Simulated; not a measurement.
**SnF: what a guessed cell relaxes into**

Aim: relax a trial structure of SnF and see where it ends.

Computed with an electronic-structure code (DFT PBE, scalar-relativistic, plane waves, PAW, unless a step's input says otherwise).

## Step 1: The structure to begin with

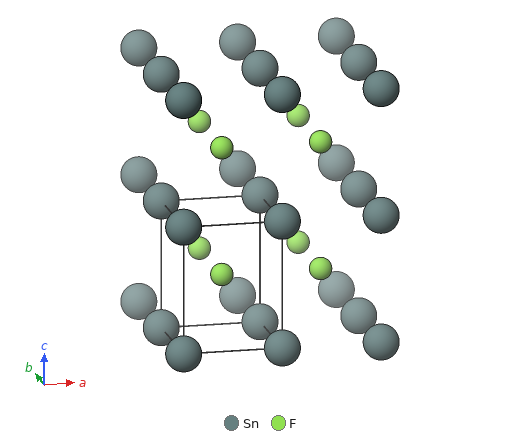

The starting structure, seen slightly off an axis (tin teal, fluorine green). 2×2×2 cells are drawn. Atoms on the faces are drawn again on the opposite ones.

As a file:

```xyz
2
Lattice="3.1847 0.0000 0.0000 0.0000 3.1847 0.0000 0.0000 0.0000 4.1334" Properties=species:S:1:pos:R:3 pbc="T T T"
Sn    0.0000    0.0000    0.0000
F     1.5924    1.5924    2.0667
```

The cell is invented: species swapped into a database cell of YbSn (P4/mmm, No. 123), with F on the Yb sites. Lengths come from tabulated atomic sizes and are only a guess.

## Step 2: Probe: one point on a coarse mesh

input.yaml reads:

```yaml
crystal:
  lattice:
    - [3.18470761, 0.0, 0.0]
    - [0.0, 3.18470761, 0.0]
    - [0.0, 0.0, 4.1334317]
  atoms:
    - { symbol: Sn, position: [0.0, 0.0, 0.0] }
    - { symbol: F, position: [0.5, 0.5, 0.5] }
basis:
  ecutwfc: 420
kpoints:
  mp_grid: { grid: [6, 6, 4] }
hamiltonian:
  xc: pbe
scf:
  occupations: { method: gaussian, width: 0.1 }
  lower_state_search: "off"
output:
  forces: true
  stress: true
  eigenvalues: true
```

Run with:

```
dft run input.yaml --threads 1 --pin off --max-ram 2560MiB --backend cpu --events-out ev --progress --plain --runs-dir out
```

Standard output, shortened:

```text
Warning: RAYON_NUM_THREADS=1 ignored (pool sized by the plan → 1); use --threads N
[...]
Pseudopotentials: kind: paw
Pseudopotential: Sn, paw, valence charge 14, recommended cutoff 420 eV (normal), Sn.paw
Pseudopotential: F, paw, valence charge 7, recommended cutoff 420 eV (normal), F.paw
Functional definition: PBE
[...]
Crystal: 2 atoms, lattice volume = 41.923 Å³
Basis set: ecut = 420 eV, 821 PW (Γ), exchange–correlation on 48×48×60 points (8 copies of the dense FFT grid, shifted against one another)
Bands: 15, of which v1, the nominal top of the filled ones, is band 11 counted from 1 (10 counted from 0)
Symmetry: 16 space group operations
Space group: P4/mmm (ITA 123), of the structure as read, at distance tolerance 3.5e-5 Å
[...]
SCF converged after 6 iterations
Free energy (F): -6831.979182 eV
[...]
E sigma→0 (E₀):  -6831.976230 eV
Entropy (-TS):   -0.005905 eV (-2.952 meV/atom)
Fermi energy:    7.159870 eV
[...]
--- Forces (eV/Å), atoms counted from 1 ---
  atom   1  Sn    -0.00000000     0.00000000     0.00000000
  atom   2  F      0.00000000     0.00000000     0.00000000
[...]
--- Stress (GPa, compression-positive) ---
       -5.941710       0.000000       0.000000
        0.000000      -5.941710       0.000000
        0.000000       0.000000      -6.259935
  P = ⅓ Tr σ = -6.0478 GPa (-60.478 kbar)
--- Band table (eV; the first three rows and the last of 30) ---
  k-point 0: bands = ["-14.9966", "-14.9262", "-14.8909", "-14.7892", "-14.7892", "-14.6544", "-1.6086", "2.8365", "3.9451", "3.9451", "9.7483", "13.2862", "13.2862", "13.4602", "15.8938"]
[...]
```

Wall time 0.97 s (1 thread of Arm Neoverse V2, shared host); peak memory 0.28 GiB.

From the probe: pressure -6.0 GPa, largest force 0.00 eV/Å, gap on this mesh none (metal). A guess like this is first relaxed loosely on the coarse mesh.

## Step 3: A loose first relaxation

input.yaml: that of step 2 with these lines changed.

```diff
@@ -21 +21,6 @@
   eigenvalues: true
+relax:
+  adjacent_minimum: "off"
+  f_tol: 0.04
+  max_steps: 70
+  cell: { stress_tol: 0.4 }
```

Run with:

```
dft run input.yaml --threads 1 --pin off --max-ram 2560MiB --backend cpu --events-out ev --progress --plain --runs-dir out
```

Standard output:

```text
Warning: RAYON_NUM_THREADS=1 ignored (pool sized by the plan → 1); use --threads N
Engine: dft, aarch64-unknown-linux-gnu
[... 4 set-up lines as earlier in the session ...]
  parameter kappa = 0.804
  parameter beta = 0.06672455060314922
  exchange = pbe_x(kappa = kappa, mu = beta*pi^2/3)
  correlation = pbe_c(beta = beta)
Crystal: 2 atoms, lattice volume = 41.923 Å³
Basis set: ecut = 420 eV, 821 PW (Γ), exchange–correlation on 48×48×60 points (8 copies of the dense FFT grid, shifted against one another)
Bands: 15, of which v1, the nominal top of the filled ones, is band 11 counted from 1 (10 counted from 0)
[... 2 set-up lines as earlier in the session ...]
k-points: 30 of 144
Non-local potential: Sn, projectors of the file, l = 0: 2, l = 1: 2, l = 2: 2, l = 3: 2
Non-local potential: F, projectors of the file, l = 0: 2, l = 1: 2, l = 2: 1
PAW form: soft (Blöchl's): semilocal exchange-correlation on the pseudo side does not see the compensation charge
PAW one-centre angular grid: Sn, 590 points (default); XC on 64 Gauss nodes
PAW one-centre angular grid: F, 110 points (default); XC on 64 Gauss nodes
Initial density: superposition of atomic densities (neutral atoms: chi_scale 0, normalization atom), corrected by the library's trained network
Initial wavefunctions: pseudopotential atomic-orbital guess
Functional: x = pbe(κ = 0.804, μ = 0.2195149727645171), c = pbe(β = 0.06672455060314922)
SCF iter   1: F=—  HF=-6831.982477 eV  |F-HF|=—  |Δ(HF+E_count)|=         —  Δρ=3.31e-3  dr2=1.01e-2  ethr=1.77e-3  ⟨swp⟩=5.5  Hψ=2373  notcnv=0
preconditioner: auto → none  [insulator: Δε(μ)=0.125 eV  Ē_g=20.245 eV  σ=0.100 eV  W_gap=0.62  n_scr=6 (ndim 8)  ℏωp=26.3 eV  f_vac=0.000  D(μ)=1.15/eV (n_scr^D=6)  ε∞_Penn≈2.7]
SCF iter   2: F=—  HF=-6831.979284 eV  |F-HF|=—  |Δ(HF+E_count)|=   3.19e-3  Δρ=1.15e-3  dr2=1.10e-3  ethr=4.79e-5  ⟨swp⟩=1.8  Hψ=752  notcnv=0  defer=1
SCF iter   3: F=—  HF=-6831.979214 eV  |F-HF|=—  |Δ(HF+E_count)|=   7.03e-5  Δρ=3.46e-4  dr2=3.36e-5  ethr=5.26e-6  ⟨swp⟩=2.6  Hψ=705  notcnv=0  defer=1
SCF iter   4: F=—  HF=-6831.979176 eV  |F-HF|=—  |Δ(HF+E_count)|=   3.81e-5  Δρ=1.16e-4  dr2=3.41e-6  ethr=1.60e-7  ⟨swp⟩=2.3  Hψ=753  notcnv=0  defer=1
SCF iter   5: F=—  HF=-6831.979182 eV  |F-HF|=—  |Δ(HF+E_count)|=   6.43e-6  Δρ=2.50e-5  dr2=1.93e-7  ethr=1.62e-8  ⟨swp⟩=2.0  Hψ=742  notcnv=0  defer=1
SCF iter   6: F=-6831.979182 eV  HF=-6831.979182 eV  |F-HF|=2.80e-8  |Δ(HF+E_count)|=   2.70e-8  Δρ=8.91e-6  dr2=3.02e-8  ethr=4.76e-10  ⟨swp⟩=6.2  Hψ=1964  notcnv=0
SCF 1 converged in 6 iterations: F = -6831.979182 eV  dr2 = 3.02e-8
relax step   1: F+E_penalty+E_count = -6831.97918196 eV  Δ(F+E_penalty+E_count) = +0.000e0 eV  max|allowed force component| = 1.275e-29 eV/Å  Δτ_max = 0.0000 Å  P = -6.048 GPa  Ω = 41.923 Å³  (6 SCF iters, dr2 threshold 1.00e-7 eV, accepted)
Crystal: 2 atoms, lattice volume = 36.620 Å³
Basis set: ecut = 420 eV, 725 PW (Γ), exchange–correlation on 48×48×60 points (8 copies of the dense FFT grid, shifted against one another)
Initial density: handed on by an earlier stage of this run
Initial wavefunctions: those handed on with the density
iter 1 solved again at ethr=1.11e-3 eV; its pass at ethr=3.10e-3 eV (dr2=2.33e-1 eV) is discarded
SCF iter   1: F=—  HF=-6832.162422 eV  |F-HF|=—  |Δ(HF+E_count)|=         —  Δρ=2.10e-2  dr2=2.32e-1  ethr=1.11e-3  ⟨swp⟩=1.0  Hψ=3064  notcnv=0
preconditioner: auto → none  [metal: Δε(μ)=0.082 eV  Ē_g=20.930 eV  σ=0.100 eV  W_gap=0.38  n_scr=6 (ndim 8)  ℏωp=28.1 eV  f_vac=0.000  D(μ)=1.56/eV (n_scr^D=14)]
SCF iter   2: F=—  HF=-6832.111925 eV  |F-HF|=—  |Δ(HF+E_count)|=   5.05e-2  Δρ=7.51e-3  dr2=3.83e-2  ethr=1.11e-3  ⟨swp⟩=2.0  Hψ=578  notcnv=0
SCF iter   3: F=—  HF=-6832.100458 eV  |F-HF|=—  |Δ(HF+E_count)|=   1.15e-2  Δρ=1.10e-3  dr2=5.79e-4  ethr=1.82e-4  ⟨swp⟩=1.9  Hψ=729  notcnv=0  defer=5
SCF iter   4: F=—  HF=-6832.100386 eV  |F-HF|=—  |Δ(HF+E_count)|=   7.20e-5  Δρ=1.86e-4  dr2=4.96e-6  ethr=2.76e-6  ⟨swp⟩=2.1  Hψ=538  notcnv=0  defer=5
SCF iter   5: F=—  HF=-6832.100384 eV  |F-HF|=—  |Δ(HF+E_count)|=   1.43e-6  Δρ=2.68e-5  dr2=1.07e-7  ethr=2.36e-8  ⟨swp⟩=2.5  Hψ=745  notcnv=0  defer=5
SCF iter   6: F=-6832.100385 eV  HF=-6832.100385 eV  |F-HF|=3.85e-9  |Δ(HF+E_count)|=   1.55e-7  Δρ=7.90e-6  dr2=1.38e-8  ethr=5.10e-10  ⟨swp⟩=4.7  Hψ=2349  notcnv=0
SCF 2 converged in 6 iterations: F = -6832.100385 eV  dr2 = 1.38e-8
relax step   2: F+E_penalty+E_count = -6832.10038464 eV  Δ(F+E_penalty+E_count) = -1.212e-1 eV  max|allowed force component| = 1.425e-29 eV/Å  Δτ_max = 0.0000 Å  P = +0.093 GPa  Ω = 36.620 Å³  energy of the carried Pulay correction = +1.069e-2 eV  (6 SCF iters, dr2 threshold 2.00e-7 eV, accepted)
Crystal: 2 atoms, lattice volume = 36.643 Å³
Basis set: ecut = 420 eV, 717 PW (Γ), exchange–correlation on 48×48×60 points (8 copies of the dense FFT grid, shifted against one another)
iter 1 solved again at ethr=1.03e-6 eV; its pass at ethr=3.10e-3 eV (dr2=2.17e-4 eV) is discarded
SCF iter   1: F=—  HF=-6832.101403 eV  |F-HF|=—  |Δ(HF+E_count)|=         —  Δρ=8.71e-4  dr2=2.49e-4  ethr=1.03e-6  ⟨swp⟩=2.4  Hψ=3102  notcnv=0
preconditioner: auto → none  [metal: Δε(μ)=0.031 eV  Ē_g=20.970 eV  σ=0.100 eV  W_gap=0.17  n_scr=6 (ndim 8)  ℏωp=28.1 eV  f_vac=0.000  D(μ)=1.73/eV (n_scr^D=18)]
SCF iter   2: F=—  HF=-6832.101358 eV  |F-HF|=—  |Δ(HF+E_count)|=   4.50e-5  Δρ=4.03e-4  dr2=4.09e-5  ethr=1.03e-6  ⟨swp⟩=2.2  Hψ=712  notcnv=0
SCF iter   3: F=—  HF=-6832.101347 eV  |F-HF|=—  |Δ(HF+E_count)|=   1.12e-5  Δρ=5.33e-5  dr2=7.68e-7  ethr=1.95e-7  ⟨swp⟩=2.2  Hψ=607  notcnv=0
iter 4 did not close the SCF: its close was put off for the readings that it lacked (scf_convergence_deferred on its scf_iter line)
SCF iter   4: F=-6832.101347 eV  HF=-6832.101347 eV  |F-HF|=1.92e-8  |Δ(HF+E_count)|=   3.79e-7  Δρ=1.01e-5  dr2=2.43e-8  ethr=3.66e-9  ⟨swp⟩=2.2  Hψ=725  notcnv=0
iter 5 did not close the SCF: its close was put off for the readings that it lacked (scf_convergence_deferred on its scf_iter line)
SCF iter   5: F=-6832.101347 eV  HF=-6832.101347 eV  |F-HF|=3.11e-10  |Δ(HF+E_count)|=   2.42e-8  Δρ=2.24e-6  dr2=1.25e-9  ethr=1.16e-10  ⟨swp⟩=2.0  Hψ=732  notcnv=0
SCF iter   6: F=-6832.101347 eV  HF=-6832.101347 eV  |F-HF|=2.73e-11  |Δ(HF+E_count)|=  3.32e-10  Δρ=3.46e-7  dr2=2.87e-11  ethr=5.95e-12  ⟨swp⟩=1.6  Hψ=1330  notcnv=0
SCF 3 converged in 6 iterations: F = -6832.101347 eV  dr2 = 2.87e-11
relax step   3: F+E_penalty+E_count = -6832.10134717 eV  Δ(F+E_penalty+E_count) = -9.625e-4 eV  max|allowed force component| = 1.262e-29 eV/Å  Δτ_max = 0.0000 Å  P = +0.000 GPa  Ω = 36.643 Å³  energy of the carried Pulay correction = +1.064e-2 eV  (6 SCF iters, dr2 threshold 2.00e-7 eV, accepted)
Basis set: ecut = 420 eV, 717 PW (Γ), exchange–correlation on 48×48×54 points (8 copies of the dense FFT grid, shifted against one another)
Initial wavefunctions: pseudopotential atomic-orbital guess (no wavefunctions were taken with the density)
iter 1 solved again at ethr=2.62e-7 eV; its pass at ethr=3.10e-3 eV (dr2=5.50e-5 eV) is discarded
SCF iter   1: F=—  HF=-6832.096316 eV  |F-HF|=—  |Δ(HF+E_count)|=         —  Δρ=6.32e-4  dr2=2.05e-5  ethr=2.62e-7  ⟨swp⟩=2.9  Hψ=3448  notcnv=0
preconditioner: auto → none  [metal: Δε(μ)=0.033 eV  Ē_g=20.975 eV  σ=0.100 eV  W_gap=0.18  n_scr=6 (ndim 8)  ℏωp=28.1 eV  f_vac=0.000  D(μ)=1.74/eV (n_scr^D=18)]
SCF iter   2: F=—  HF=-6832.096282 eV  |F-HF|=—  |Δ(HF+E_count)|=   3.41e-5  Δρ=2.65e-4  dr2=3.09e-6  ethr=9.78e-8  ⟨swp⟩=2.0  Hψ=751  notcnv=0
SCF iter   3: F=—  HF=-6832.096286 eV  |F-HF|=—  |Δ(HF+E_count)|=   4.28e-6  Δρ=4.55e-5  dr2=9.07e-8  ethr=1.47e-8  ⟨swp⟩=2.0  Hψ=752  notcnv=0
SCF iter   4: F=—  HF=-6832.096288 eV  |F-HF|=—  |Δ(HF+E_count)|=   2.15e-6  Δρ=2.64e-6  dr2=1.33e-9  ethr=4.32e-10  ⟨swp⟩=2.0  Hψ=768  notcnv=0
iter 5 did not close the SCF: its close was put off for the readings that it lacked (scf_convergence_deferred on its scf_iter line)
SCF iter   5: F=-6832.096288 eV  HF=-6832.096288 eV  |F-HF|=4.55e-12  |Δ(HF+E_count)|=  6.73e-10  Δρ=8.67e-7  dr2=1.52e-10  ethr=6.33e-12  ⟨swp⟩=2.0  Hψ=729  notcnv=0
SCF iter   6: F=-6832.096288 eV  HF=-6832.096288 eV  |F-HF|=2.73e-12  |Δ(HF+E_count)|=  5.91e-11  Δρ=1.93e-7  dr2=7.53e-12  ethr=1.00e-12  ⟨swp⟩=2.0  Hψ=1464  notcnv=0
SCF 4 converged in 6 iterations: F = -6832.096288 eV  dr2 = 7.53e-12
relax step   4: F+E_penalty+E_count = -6832.09628836 eV  Δ(F+E_penalty+E_count) = +5.059e-3 eV  max|allowed force component| = 1.292e-29 eV/Å  Δτ_max = 0.0000 Å  P = -0.284 GPa  Ω = 36.643 Å³  stress off target by 4.29e-1 GPa  SCF on the basis re-selected at this cell (its energy is not comparable with the rows above)  (6 SCF iters)
basis re-selected at this cell: Δ(F+E_penalty+E_count) = +5.059e-3 eV, ΔP = -0.284 GPa vs the last step (what re-selecting the basis moved, of the pressure what is left beyond the Pulay correction that the steps carried, after the strain that the cell walked since its last selection, with what the two solves' SCF thresholds leave and, on support functions, any second-order correction that the steps lacked; it is no measure of the basis error at this ecutwfc). The dense FFT grid was sized anew with the basis: this SCF ran on 24×24×27 points, the steps before it on 24×24×30, so part of this shift can come from that change (see relax.cell in the input reference). This SCF's stress stands 4.29e-1 GPa from its target on what of the cell is left free (relax.cell.stress_tol is 4.00e-1 GPa) and its largest allowed force component is 1.29e-29 eV/Å (relax.f_tol is 4.00e-2 eV/Å): not within both, so this SCF does not close the relaxation
Crystal: 2 atoms, lattice volume = 36.435 Å³
iter 1 solved again at ethr=2.21e-6 eV; its pass at ethr=3.10e-3 eV (dr2=4.64e-4 eV) is discarded
SCF iter   1: F=—  HF=-6832.097110 eV  |F-HF|=—  |Δ(HF+E_count)|=         —  Δρ=8.96e-4  dr2=4.47e-4  ethr=2.21e-6  ⟨swp⟩=2.1  Hψ=2809  notcnv=0
preconditioner: auto → none  [metal: Δε(μ)=0.035 eV  Ē_g=21.005 eV  σ=0.100 eV  W_gap=0.20  n_scr=6 (ndim 8)  ℏωp=28.2 eV  f_vac=0.000  D(μ)=1.76/eV (n_scr^D=18)]
SCF iter   2: F=—  HF=-6832.097002 eV  |F-HF|=—  |Δ(HF+E_count)|=   1.08e-4  Δρ=3.00e-4  dr2=6.57e-5  ethr=2.13e-6  ⟨swp⟩=1.3  Hψ=467  notcnv=0
SCF iter   3: F=—  HF=-6832.096943 eV  |F-HF|=—  |Δ(HF+E_count)|=   5.97e-5  Δρ=5.06e-5  dr2=1.05e-6  ethr=3.13e-7  ⟨swp⟩=1.7  Hψ=497  notcnv=0
iter 4 did not close the SCF: its close was put off for the readings that it lacked (scf_convergence_deferred on its scf_iter line)
SCF iter   4: F=-6832.096942 eV  HF=-6832.096942 eV  |F-HF|=1.61e-8  |Δ(HF+E_count)|=   1.34e-7  Δρ=8.61e-6  dr2=8.89e-9  ethr=5.02e-9  ⟨swp⟩=2.2  Hψ=572  notcnv=0
iter 5 did not close the SCF: its close was put off for the readings that it lacked (scf_convergence_deferred on its scf_iter line)
SCF iter   5: F=-6832.096942 eV  HF=-6832.096942 eV  |F-HF|=4.23e-10  |Δ(HF+E_count)|=   1.74e-8  Δρ=1.19e-6  dr2=1.61e-10  ethr=4.24e-11  ⟨swp⟩=2.0  Hψ=759  notcnv=0
SCF iter   6: F=-6832.096942 eV  HF=-6832.096942 eV  |F-HF|=7.28e-12  |Δ(HF+E_count)|=  4.66e-10  Δρ=2.24e-7  dr2=1.32e-11  ethr=1.00e-12  ⟨swp⟩=1.0  Hψ=1350  notcnv=0
SCF 5 converged in 6 iterations: F = -6832.096942 eV  dr2 = 1.32e-11
relax step   5: F+E_penalty+E_count = -6832.09694248 eV  Δ(F+E_penalty+E_count) = -6.541e-4 eV  max|allowed force component| = 4.733e-30 eV/Å  Δτ_max = 0.0000 Å  P = +0.081 GPa  Ω = 36.435 Å³  energy of the carried Pulay correction = +4.889e-4 eV  (6 SCF iters, dr2 threshold 2.00e-7 eV, accepted)
iter 1 solved again at ethr=1.58e-7 eV; its pass at ethr=3.10e-3 eV (dr2=3.32e-5 eV) is discarded
SCF iter   1: F=—  HF=-6832.096450 eV  |F-HF|=—  |Δ(HF+E_count)|=         —  Δρ=5.31e-5  dr2=1.50e-7  ethr=1.58e-7  ⟨swp⟩=2.9  Hψ=3470  notcnv=0
preconditioner: auto → none  [metal: Δε(μ)=0.033 eV  Ē_g=21.006 eV  σ=0.100 eV  W_gap=0.19  n_scr=6 (ndim 8)  ℏωp=28.2 eV  f_vac=0.000  D(μ)=1.74/eV (n_scr^D=18)]
SCF iter   2: F=—  HF=-6832.096413 eV  |F-HF|=—  |Δ(HF+E_count)|=   3.74e-5  Δρ=2.25e-5  dr2=2.24e-8  ethr=7.15e-10  ⟨swp⟩=2.0  Hψ=748  notcnv=0
iter 3 did not close the SCF: its close was put off for the readings that it lacked (scf_convergence_deferred on its scf_iter line)
SCF iter   3: F=-6832.096413 eV  HF=-6832.096413 eV  |F-HF|=1.69e-9  |Δ(HF+E_count)|=   4.37e-8  Δρ=3.70e-6  dr2=6.63e-10  ethr=1.06e-10  ⟨swp⟩=2.0  Hψ=755  notcnv=0
iter 4 did not close the SCF: its close was put off for the readings that it lacked (scf_convergence_deferred on its scf_iter line)
SCF iter   4: F=-6832.096413 eV  HF=-6832.096413 eV  |F-HF|=0.00e0  |Δ(HF+E_count)|=   1.80e-9  Δρ=3.65e-7  dr2=2.23e-11  ethr=3.16e-12  ⟨swp⟩=2.0  Hψ=772  notcnv=0
iter 5 did not close the SCF: its close was put off for the readings that it lacked (scf_convergence_deferred on its scf_iter line)
SCF iter   5: F=-6832.096413 eV  HF=-6832.096413 eV  |F-HF|=0.00e0  |Δ(HF+E_count)|=  7.28e-12  Δρ=1.08e-7  dr2=1.76e-12  ethr=1.00e-12  ⟨swp⟩=1.0  Hψ=450  notcnv=0
iter 6 did not close the SCF: its close was put off for the readings that it lacked (scf_convergence_deferred on its scf_iter line)
SCF iter   6: F=-6832.096413 eV  HF=-6832.096413 eV  |F-HF|=1.82e-12  |Δ(HF+E_count)|=  3.64e-12  Δρ=1.77e-8  dr2=5.34e-14  ethr=1.00e-12  ⟨swp⟩=1.0  Hψ=450  notcnv=0
SCF iter   7: F=-6832.096413 eV  HF=-6832.096413 eV  |F-HF|=1.82e-12  |Δ(HF+E_count)|=  1.82e-12  Δρ=1.28e-9  dr2=3.07e-16  ethr=1.00e-12  ⟨swp⟩=1.1  Hψ=1023  notcnv=0
SCF 6 converged in 7 iterations: F = -6832.096413 eV  dr2 = 3.07e-16
relax step   6: F+E_penalty+E_count = -6832.09641310 eV  Δ(F+E_penalty+E_count) = +5.294e-4 eV  max|allowed force component| = 1.282e-30 eV/Å  Δτ_max = 0.0000 Å  P = +0.065 GPa  Ω = 36.435 Å³  stress off target by 6.59e-2 GPa  SCF on the basis re-selected at this cell (its energy is not comparable with the rows above)  (7 SCF iters)
basis re-selected at this cell: Δ(F+E_penalty+E_count) = +5.294e-4 eV, ΔP = -0.016 GPa vs the last step (what re-selecting the basis moved, of the pressure what is left beyond the Pulay correction that the steps carried, after the strain that the cell walked since its last selection, with what the two solves' SCF thresholds leave and, on support functions, any second-order correction that the steps lacked; it is no measure of the basis error at this ecutwfc). This SCF's stress stands 6.59e-2 GPa from its target on what of the cell is left free (relax.cell.stress_tol is 4.00e-1 GPa) and its largest allowed force component is 1.28e-30 eV/Å (relax.f_tol is 4.00e-2 eV/Å): within both
SCF converged after 7 iterations
Free energy (F): -6832.096413 eV
Harris-Foulkes:  -6832.096413 eV  (|F-HF|=1.82e-12)
Internal energy: -6832.087696 eV  (E = F + TS)
E sigma→0 (E₀):  -6832.092055 eV
Entropy (-TS):   -0.008717 eV (-4.359 meV/atom)
Fermi energy:    9.159904 eV
--- Per-component energies (eV) ---
  E_band       = -115.149311
  E_kinetic    = 390.438139
  E_local      = -1315.444424  (includes V_loc(G=0)·N_el)
  E_nonlocal   = 40.384394
  E_hartree    = 691.841624
  E_xc         = -462.609948
  E_vxc        = -198.249945  (∫ρ·V_xc dr)
  E_paw        = -4333.383981  (= ΣΔE_a)
  E_vpaw       = -415.962756  (= ΣTr[D̂ρ^β])
  E_aug_tail   = 0.002033  (compensation charges beyond the density's cutoff)
  E_ewald      = -1843.315533
  E_smearing   = -0.008717  (= −TS)
  E_closure    = -0.000000  (closes the sum)
  Σ components = -6832.096413   (vs F -6832.096413, Δ=0.00e0)
--- Forces (eV/Å), atoms counted from 1 ---
  atom   1  Sn    -0.00000000     0.00000000     0.00000000
  atom   2  F     -0.00000000     0.00000000     0.00000000
  max |Σ_I F_I| component: 3.75e-30 eV/Å
--- Stress (GPa, compression-positive) ---
        0.065880       0.000000       0.000000
        0.000000       0.065880       0.000000
        0.000000       0.000000       0.063235
  P = ⅓ Tr σ = 0.0650 GPa (0.650 kbar)
--- Band table (eV; the first three rows and the last of 30) ---
  k-point 0: bands = ["-13.7753", "-13.0717", "-13.0414", "-12.8132", "-12.8132", "-12.6524", "-0.2021", "3.9337", "5.2871", "5.2871", "12.0259", "15.4218", "16.1700", "16.1700", "18.3614"]
  k-point 1: bands = ["-13.7483", "-13.0712", "-13.0336", "-12.8163", "-12.8163", "-12.6522", "-0.5546", "4.7862", "5.3393", "5.3393", "9.8163", "16.0231", "16.0231", "18.1389", "18.7678"]
  k-point 2: bands = ["-13.7210", "-13.0706", "-13.0258", "-12.8194", "-12.8194", "-12.6521", "-0.8492", "5.3917", "5.3917", "6.1819", "7.7536", "15.8745", "15.8745", "19.4882", "21.4302"]
  k-point 29: bands = ["-13.4298", "-12.9316", "-12.9316", "-12.9053", "-12.8232", "-12.5276", "4.3275", "4.3275", "4.6059", "6.6585", "8.0523", "8.0523", "10.9933", "16.0114", "19.4078"]
--- Relaxed structure (4 steps of the walk, 4 accepted, 2 SCFs on fresh bases) ---
  F+E_penalty+E_count = -6832.09641310 eV   max|allowed force component| = 1.282e-30 eV/Å   (the final SCF, on the basis selected at the relaxed cell)
  cell:  # Å, volume = 36.4348 Å³
    - [3.0337582086712995, 0.0, 0.0]
    - [-8.828022334677895e-35, 3.0337582086712995, 0.0]
    - [0.0, 0.0, 3.958715267410882]
  atoms:
    - { symbol: Sn, position: [-4.157608794630364e-35, 2.8347332690661572e-36, 0.0] }
    - { symbol: F, position: [0.5, 0.5, 0.5] }
```

It took 6.3 s on 1 thread of Arm Neoverse V2, shared host; peak memory 0.3 GiB.

Relaxation path:

```
step  E - E(step 1) (eV/cell)  largest force component (eV/Å)  pressure (GPa)  volume (Å³)
   1                   0.0000                          0.0000           -6.05        41.92
   2                  -0.1212                          0.0000            0.09        36.62
   3                  -0.1222                          0.0000            0.00        36.64
   4                  -0.1171                          0.0000           -0.28        36.64
   5                  -0.1178                          0.0000            0.08        36.43
   6                  -0.1172                          0.0000            0.06        36.43
```

Step 1 is the start. Steps 4, 6 each repeat the geometry before them on a plane-wave basis chosen anew, so the energy can jump there without any move.

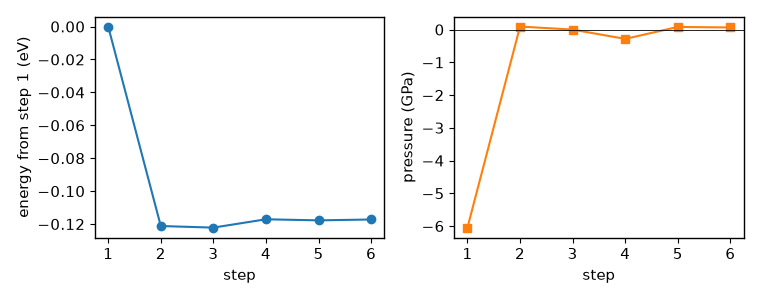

Energy and pressure along the relaxation.

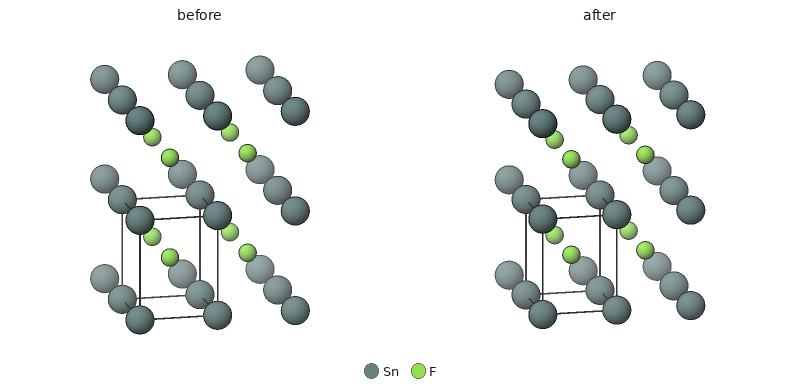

Before and after, at one scale.

|  | before | after | change |
| --- | --- | --- | --- |
| a (Å) | 3.185 | 3.034 | -4.7 % |
| b (Å) | 3.185 | 3.034 | -4.7 % |
| c (Å) | 4.133 | 3.959 | -4.2 % |
| volume (Å³/atom) | 20.96 | 18.22 | -13.1 % |
| shortest distance (Å) | 3.057 | 2.919 | -4.5 % |
| space group (0.01 Å) | P4/mmm | P4/mmm | same |

The run keeps the 16 symmetry operations of the start, so it could not have lowered the symmetry.

(Part 1 of 3 ends here.)
